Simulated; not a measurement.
## Single-point calculation of BSiHOF (charge −1)

BSiHOF, charge −1, computed with RKS PBE-D4/def2-TZVPPD.

The geometry comes from this level: PBE0-D4/def2-TZVPD.

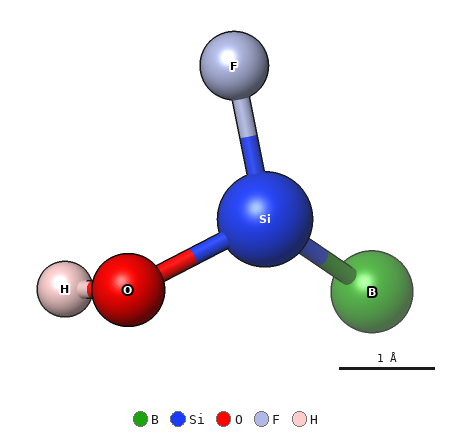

**Figure 1.** The input geometry (ball-and-stick view, seen at a tilt).

## Input file
```yaml
crystal:
  periodic: [false, false, false]
  atoms:
    - {symbol: B, position_ang: [-0.896541, 1.054395, 0.136419]}
    - {symbol: Si, position_ang: [0.269949, -0.529092, -0.106696]}
    - {symbol: O, position_ang: [-0.324929, -1.991135, -0.726719]}
    - {symbol: F, position_ang: [1.396412, -1.002173, 1.009742]}
    - {symbol: H, position_ang: [-0.960269, -2.399409, -0.135640]}
basis:
  gaussian: {orbitals: "def2-TZVPPD.json"}
total_charge: -1
hamiltonian: {xc: pbe, dispersion: d4}
```

Hardware: 2 threads of Arm Neoverse V1, 23 GiB of memory available, shared host.

Launched with:
```bash
dft run in.yaml --threads 2 --pin off --events-out ev --progress --plain --max-ram 4352MiB
```

## What the program printed
```
Functional definition: PBE
  name "PBE"
  cite "Perdew, Burke & Ernzerhof, Phys. Rev. Lett. 77, 3865 (1996) doi:10.1103/PhysRevLett.77.3865"
  parent pbe
  parameter kappa = 0.804
  parameter beta = 0.06672455060314922
  exchange = pbe_x(kappa = kappa, mu = beta*pi^2/3)
  correlation = pbe_c(beta = beta)
910 factors; their error is unknown
mean field evaluation 1: about -13315.7616 eV, gradient 5.7e1 eV
mean field evaluation 2: about -13262.9930 eV, gradient 1.2e2 eV
mean field evaluation 4: about -13324.6755 eV, gradient 2.4e1 eV
mean field evaluation 8: about -13326.1132 eV, gradient 2.0e-1 eV
mean field evaluation 16: about -13326.0998 eV, gradient 1.1e-3 eV
mean field -13326.09981803 eV, -489.7251355578 hartree, gradient 3.7e-5 eV, S^2 0.000000; 2 other end points of the search recorded, 0 dependent functions left out
reference -13326.09986632 eV, -489.7251373325 hartree; 19, 19 occupied and 163, 163 virtual orbitals, 910 factors
Total energy: -13326.22362554 eV, -489.7296853996 hartree
```

## Results in brief

- outcome: converged
- total energy: −13326.2236 eV
- mean-field energy: −13326.0999 eV
- dispersion energy: −0.1238 eV
- SCF solution under orbital rotations: stable
- wall time: 2.6 s (CPU time 4.9 s)
- peak memory: 0.21 GiB
